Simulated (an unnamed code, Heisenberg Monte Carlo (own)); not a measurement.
## NiO: checking a spin model with pencil and paper

Given the computed couplings of NiO, work out by hand what they imply, and check the program's own numbers.

Calculated with the unnamed code; PBE with U = 6 eV on Ni d; plane-wave spin-polarised DFT, collinear, PAW, exchange couplings from one run's states; PAW set soft_1.

**Measured values to reproduce.**

“Local correlations, non-local screening, multiplets, and band formation in NiO” (2012, arxiv:1210.6675) quotes from earlier work for NiO, rock salt (NaCl structure) (bulk NiO, value quoted from literature): ordering temperature (Neel temperature) 523 K [Literature value cited from ref 1 in the introduction].

## Step 1: The structure

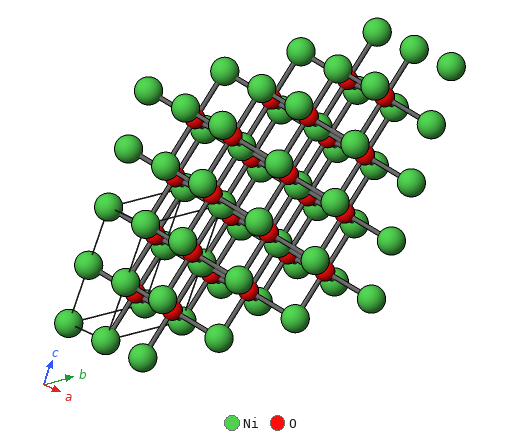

Start, viewed slightly off an axis; nickel green, oxygen red. 2×3×2 cells are drawn. Bonds to atoms that aren't drawn are left out. Some periodic images of atoms are drawn too.

## Step 2: The couplings

The input, input.yaml:

```yaml
crystal:
  lattice:
    - [0.0, 2.0859016414, 2.0859016414]
    - [2.0859016414, 0.0, 2.0859016414]
    - [4.1718032828, 4.1718032828, 0.0]
  atoms:
    - { symbol: Ni, position: [0.0, 0.0, 0.0], spin: 1.7 }
    - { symbol: Ni, position: [0.0, 0.0, 0.5], spin: -1.7 }
    - { symbol: O, position: [0.5, 0.5, 0.25] }
    - { symbol: O, position: [0.5, 0.5, 0.75] }
magnetization:
  spin_polarized: true
kpoints:
  mp_grid: { grid: [10, 10, 5] }
  band_path:
    path:
      - [0.0, 0.0, 0.0]
      - [0.0, 0.0, -0.5]
      - [0.3125, 0.625, 0.125]
      - [0.3125, 0.6875, 0.5]
      - [0.5, 0.5, 0.5]
      - [0.0, 0.0, 0.0]
      - [0.34375, 0.6875, 0.6875]
    npoints: 11
hamiltonian:
  xc: pbe
  hubbard:
    sites: [{ species: Ni, l: d, u_eff: 6.0, starting_ns: occupation_matrices }]
    projectors: ortho-atomic
  pseudopotentials: { kind: paw, paw: { folder: soft_1 } }
scf:
  occupations: { method: fermi_dirac, width: 0.05 }
  lower_state_search: "off"
output:
  write_bands: true
  eigenstates:
    nscf_kmesh: { grid: [14, 14, 7] }
    top_band: c48
    exchange_couplings: { magnetic: [{ species: Ni }] }
checkpoint:
  read: ground.run
```

Run with:

```
> dft run input.yaml --threads 4 --pin off --max-ram 8192MiB --backend cpu --events-out ev --progress --plain --runs-dir out
```

Numbers of over 12 decimals in the logs are rounded to 6 here.

The program printed:

```text
[...]
k-point 1 ↑: bands = [... 20 lower, 11.6241, 11.6241, 12.5934, 12.5934, 16.8527, 16.9802, 16.9802, 19.9836, ... 3 higher]
  k-point 2 ↑: bands = [... 20 lower, 11.4001, 11.4001, 12.9587, 12.9587, 16.8535, 16.8535, 18.2456, 19.4502, ... 3 higher]
  k-point 57 ↓: bands = [... 20 lower, 10.7161, 11.3460, 11.5092, 12.0829, 16.7047, 17.1523, 22.9400, 23.2557, ... 3 higher]
Occupation matrices written to <dir>
[key lines of the parts left out:]
SCF converged after 21 iterations
Magnetization: 0.0000 μB (24.0000 up, 24.0000 down)
Free energy (F): -12809.478561 eV
Fermi energy:    14.585206 eV
```

Elapsed: 4.3 min, on 4 threads of Intel Xeon 6975P-C (Granite Rapids), shared host; peak memory 1.9 GiB; 17 min of CPU time.

This run about the antiferromagnetic state, at constrained moments, gave the couplings below. The convention is E = −Σ J_ij e_i·e_j over ordered pairs of unit vectors, so every pair counts twice and J > 0 favours parallel moments. The Ni atoms that carry the moments see the same couplings, so one of them stands for all; s is +1 for neighbours whose moment is parallel in this state and −1 for opposed ones.

```
distance (Å)  neighbours z   s  J (meV)
        2.95             6  +1    0.645
        2.95             6  -1    0.434
        4.17             6  -1    -8.68
        5.11            12  +1  0.00991
        5.11            12  -1   0.0125
        5.90            12  +1    -0.23
```

Shells beyond 5.90 Å are left out: from this cut on the running sum stays, over the next shells, within 2.5 % of the sum out to 8.8 Å, so closeness to the program's value is partly built in; the exercise shows the formula.

## Step 3: Mean-field temperature

Replace the neighbours of one spin by their thermal mean, ⟨e_j⟩ = s_j m ẑ. Since each pair enters the energy twice, the spin feels E = −h e_z with h = 2 J₀ m and J₀ = Σ z s J. A classical unit vector in this field has m = L(h/k_BT), and the Langevin function starts as L(x) ≈ x/3. A solution with m ≠ 0 first appears where 2 J₀/(3 k_BT) = 1.

| distance (Å) | z × s × J | term (meV) | running J₀ (meV) | 2 J₀/3k_B (K) |
| --- | --- | --- | --- | --- |
| 2.95 | 6 × (+1) × (0.645) | 3.87 | 3.87 | 29.9 |
| 2.95 | 6 × (-1) × (0.434) | -2.60 | 1.27 | 9.79 |
| 4.17 | 6 × (-1) × (-8.68) | 52.1 | 53.3 | 413 |
| 5.11 | 12 × (+1) × (0.00991) | 0.119 | 53.5 | 414 |
| 5.11 | 12 × (-1) × (0.0125) | -0.150 | 53.3 | 412 |
| 5.90 | 12 × (+1) × (-0.23) | -2.76 | 50.6 | 391 |

With k_B = 0.08617 meV/K: T = 2 × 50.55 / (3 × 0.08617) = 391 K. The program, summing all shells, gives 399 K.

## Step 4: Energies of other orders

The energy of a collinear order is −Σ z s J a spin, with the signs s of that order. Summed by program over every pair out to 8.8 Å, against the free energies of self-consistent runs at a smearing of 0.05 eV (meV a magnetic atom, above «antiferro q=(0,0,1/2) +−»; q in fractions of the reciprocal vectors of the smallest cell):

| typed order | from the couplings | self-consistent | largest moment (μB) |
| --- | --- | --- | --- |
| ferro + | 99.3 | 109 | 1.72 |
| antiferro q=(0,1/2,1/2) +− | 108 | 119 | 1.72 |

## Step 5: Results

- J₀ from the table: 50.6 meV
- mean-field temperature by hand: 391 K
- mean-field temperature of the program: 399 K

**Reading.** The table gives J₀ = 50.6 meV and a mean-field temperature of 391 K, 1.9 % from the program's value. Summed by distance, the neighbours at 4.17 Å support the order most, with 52.1 meV. The negative terms, 3 of 6, work against the order and lower J₀ by 5.51 meV together. The couplings miss the energies of the other orders by up to 10 %; leaving out the last 1 Å of pairs moves the sums by up to 0.141 meV. Fluctuations lower the estimate: 286 K by Tyablikov, 275 K by Monte Carlo (own code), smoothed heat-capacity peak and 291 K by its susceptibility peak, against 399 K in mean field. Possible causes of the miss against experiment: the U used is a customary value; classical spins order lower than quantum ones.

To bear in mind: The temperatures are classical; the common factor (S+1)/S = 2 would raise each of them, so which level comes nearest to experiment can rest on a cancellation. On simple test lattices, Monte Carlo cells of this size put the heat-capacity peak about 5 % under the transition. This exercise is set only for crystals whose listed pairs give the program's mean-field value within 4 %, so that agreement is no test of the method. Temperatures are for classical spins of fixed length. The cell is a database entry; whether it is the phase that this substance takes at low temperature was not checked, so the results belong to this structure alone. The program's own search for lower states was off in the run that this rests on.

Computed beside measured:

| quantity | measured | mean field, by hand | Tyablikov | Monte Carlo (own code), smoothed heat-capacity peak | its susceptibility peak |
| --- | --- | --- | --- | --- | --- |
| ordering temperature (K) | 523 | 391 (-25.2 %) | 286 (-45.4 %) | 275 (-47.3 %) | 291 (-44.3 %) |

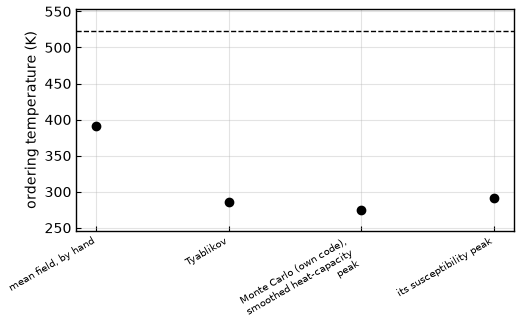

The ordering temperature by level; the dashed line is the measured value.

Measured values from arxiv:1210.6675 (2012).

How well it matches: For the ordering temperature, of the levels listed nearest comes mean field, by hand (-25.2 %, fair agreement) and farthest Monte Carlo (own code), smoothed heat-capacity peak (-47.3 %, a clear miss). No cell relaxation is part of this session.

[Logs and program files are shortened in this print: banners, set-up blocks, solver, clock and traceback lines can be left out without a mark of their own.]

[Logs are printed without paths, hosts, clocks, repeated set-up lines and the standing remarks that a program may print on its own settings, such as how far it seeks lower states.]

[Hosts, paths, dates, database ids (printed as entryN), source tags and the programs' standing remarks are cut or masked in the printed files.]

[Where a cell is said to come from a database of computed structures, the database is the Materials Project.]
